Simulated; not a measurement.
## Single-point calculation of NbRh

System: NbRh (P4/mmm, 2 atoms in the cell).
Method: DFT, revPBE, plane waves, PAW, no spin polarisation.

The structure derives from an entry of the Crystallography Open Database.

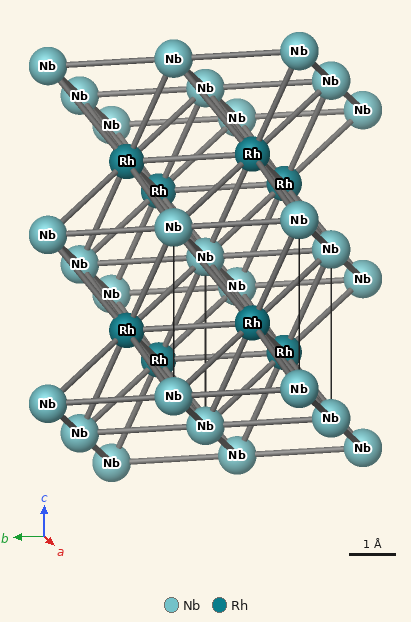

Figure 1. The structure (ball-and-stick view of the cell of the calculation, repeated 2 × 2 × 2, seen at an oblique angle). An atom can appear more than once, as a periodic image. Near neighbours in the periodic cell (some may lie outside the picture): Nb has 4 Nb at 2.84 Å and 8 Rh at 2.77 Å; Rh has 8 Nb at 2.77 Å and 4 Rh at 2.84 Å.

Input:
```yaml
crystal:
  lattice:
    - [2.8420013587, 0.0, 0.0]
    - [0.0, 2.8420013587, 0.0]
    - [0.0, 0.0, 3.809001821]
  atoms:
    - { symbol: Nb, position: [0.0, 0.0, 0.0] }
    - { symbol: Rh, position: [0.5, 0.5, 0.5] }
basis:
  ecutwfc: 500
  ecutrho_ratio: 4
kpoints:
  mp_grid: { grid: [12, 12, 10] }
hamiltonian:
  xc: revpbe
scf:
  occupations: { method: gaussian, width: 0.05 }
output:
  forces: true
  stress: true
```

Hardware: 4 threads of Arm Neoverse V1, 112 GiB of memory available, shared host.

Launch command:
```bash
dft run input.yaml --threads 4 --pin off --max-ram 9216MiB --backend cpu --events-out ev --progress --plain --runs-dir out
```

Output:
```
Engine: dft, aarch64-unknown-linux-gnu
Pseudopotentials: kind: paw
Pseudopotential: Nb, paw, valence charge 13, recommended cutoff 420 eV (normal), Nb.paw
Pseudopotential: Rh, paw, valence charge 17, recommended cutoff 420 eV (normal), Rh.paw
Functional definition: revPBE
  parameter kappa = 1.245
  parameter beta = 0.06672455060314922
  exchange = pbe_x(kappa = kappa, mu = beta*pi^2/3)
  correlation = pbe_c(beta = beta)
Crystal: 2 atoms, lattice volume = 30.765 Å³
Basis set: ecut = 500 eV, 773 PW (Γ), exchange–correlation on 48×48×60 points (8 copies of the dense FFT grid, shifted against one another)
Bands: 19, of which v1, the nominal top of the filled ones, is band 15 counted from 1 (14 counted from 0)
Symmetry: 16 space group operations
Space group: P4/mmm (ITA 123), of the structure as read, at distance tolerance 3.1e-5 Å
k-points: 168 of 1440
Non-local potential: Nb, projectors of the file, l = 0: 3, l = 1: 2, l = 2: 2, l = 3: 1
Non-local potential: Rh, projectors of the file, l = 0: 3, l = 1: 2, l = 2: 2, l = 3: 1
PAW form: soft (Blöchl's): semilocal exchange-correlation on the pseudo side does not see the compensation charge
PAW frozen core: Nb, regenerated for the run's functional, and the local potential with it (the file was generated under x = pbe(κ = 0.804, μ = 0.2195149727645171), c = pbe(β = 0.06672455060314922))
PAW frozen core: Rh, regenerated for the run's functional, and the local potential with it (the file was generated under x = pbe(κ = 0.804, μ = 0.2195149727645171), c = pbe(β = 0.06672455060314922))
PAW one-centre angular grid: Nb, 590 points (default); XC on 64 Gauss nodes
PAW one-centre angular grid: Rh, 590 points (default); XC on 64 Gauss nodes
Initial density: superposition of atomic densities (neutral atoms: chi_scale 0, normalization atom), corrected by the library's trained network
Initial wavefunctions: pseudopotential atomic-orbital guess
Functional: x = revpbe(κ = 1.245, μ = 0.2195149727645171), c = pbe(β = 0.06672455060314922)
SCF iter   1: F=—  HF=-10966.220396 eV  |F-HF|=—  |Δ(HF+E_count)|=         —  Δρ=1.24e-2  dr2=6.93e-2  ethr=1.77e-3  ⟨swp⟩=4.7  Hψ=13118  notcnv=0
preconditioner: auto → none  [metal: Δε(μ)=0.018 eV  Ē_g=5.306 eV  σ=0.050 eV  W_gap=0.21  n_scr=6 (ndim 8)  ℏωp=25.0 eV  f_vac=0.000  D(μ)=1.42/eV (n_scr^D=14)  sad-step TF]
SCF iter   2: F=—  HF=-10966.217456 eV  |F-HF|=—  |Δ(HF+E_count)|=   2.94e-3  Δρ=7.83e-3  dr2=3.37e-2  ethr=2.31e-4  ⟨swp⟩=1.1  Hψ=4562  notcnv=0
SCF iter   3: F=—  HF=-10966.213673 eV  |F-HF|=—  |Δ(HF+E_count)|=   3.78e-3  Δρ=1.32e-3  dr2=5.02e-4  ethr=1.12e-4  ⟨swp⟩=1.9  Hψ=3659  notcnv=0
SCF iter   4: F=—  HF=-10966.213602 eV  |F-HF|=—  |Δ(HF+E_count)|=   7.09e-5  Δρ=3.92e-4  dr2=2.25e-5  ethr=1.67e-6  ⟨swp⟩=2.3  Hψ=4835  notcnv=0
SCF iter   5: F=—  HF=-10966.213596 eV  |F-HF|=—  |Δ(HF+E_count)|=   5.78e-6  Δρ=8.64e-5  dr2=9.20e-7  ethr=7.51e-8  ⟨swp⟩=2.2  Hψ=4594  notcnv=0
SCF iter   6: F=-10966.213596 eV  HF=-10966.213596 eV  |F-HF|=4.37e-9  |Δ(HF+E_count)|=   1.78e-8  Δρ=9.05e-6  dr2=1.67e-8  ethr=3.33e-10  ⟨swp⟩=4.1  Hψ=11438  notcnv=0
SCF 1 converged in 6 iterations: F = -10966.213596 eV  dr2 = 1.67e-8
  greatest PAW one-centre occupation: 1.000 electrons in one spin orbital (limit 2), on the Rh atom at site 1 (counted from 0), in its partial waves of l = 0
```

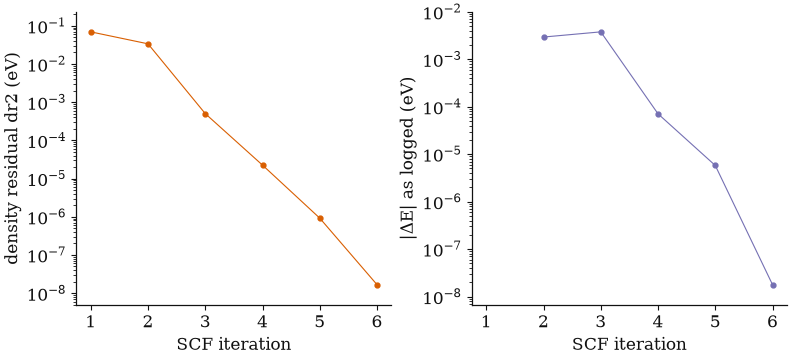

Figure 2. Convergence of the self-consistent field: density residual dr2 and size of the energy change against the SCF iteration. The residual falls at every step.

```
SCF converged after 6 iterations
Free energy (F): -10966.213596 eV
Harris-Foulkes:  -10966.213596 eV  (|F-HF|=4.37e-9)
Internal energy: -10966.211690 eV  (E = F + TS)
E sigma→0 (E₀):  -10966.212643 eV
Entropy (-TS):   -0.001906 eV (-0.953 meV/atom)
Fermi energy:    20.803736 eV
--- Per-component energies (eV) ---
  E_band       = -147.100351
  E_kinetic    = 970.882705
  E_local      = -2366.544342  (includes V_loc(G=0)·N_el)
  E_nonlocal   = 471.794306
  E_hartree    = 823.966097
  E_xc         = -399.358946
  E_vxc        = -493.623366  (∫ρ·V_xc dr)
  E_paw        = -6670.011471  (= ΣΔE_a)
  E_vpaw       = -377.543976  (= ΣTr[D̂ρ^β])
  E_aug_tail   = 0.000637  (compensation charges beyond the density's cutoff)
  E_ewald      = -3796.803921
  E_core_change = -0.136755  (= ΣΔE_core)
  E_smearing   = -0.001906  (= −TS)
  E_closure    = 0.000000  (closes the sum)
  Σ components = -10966.213596   (vs F -10966.213596, Δ=0.00e0)
--- Forces (eV/Å), atoms counted from 1 ---
  atom   1  Nb    -0.00000000     0.00000000     0.00000000
  atom   2  Rh     0.00000000    -0.00000000    -0.00000000
  max |Σ_I F_I| component: 1.31e-28 eV/Å
--- Stress (GPa, compression-positive) ---
        9.518683      -0.000000       0.000000
       -0.000000       9.518683      -0.000000
        0.000000      -0.000000      11.740817
  P = ⅓ Tr σ = 10.2594 GPa (102.594 kbar)
```

Summary:

```tsv
quantity	value
outcome	converged
space group (tolerance 0.01 Å)	P4/mmm (123)
electrons treated	30
free energy	−10966.2136 eV
Fermi energy	20.804 eV
pressure	10.26 GPa
largest force (length of the vector)	under 0.001 eV/Å
wall time	1.8 s (CPU time 6.1 s)
peak memory	0.41 GiB
```

Remarks:

Settings chosen away from the usual ones: hamiltonian.xc = "revpbe". The cell is under a pressure of 10.3 GPa at this level, so it is not at its equilibrium volume.
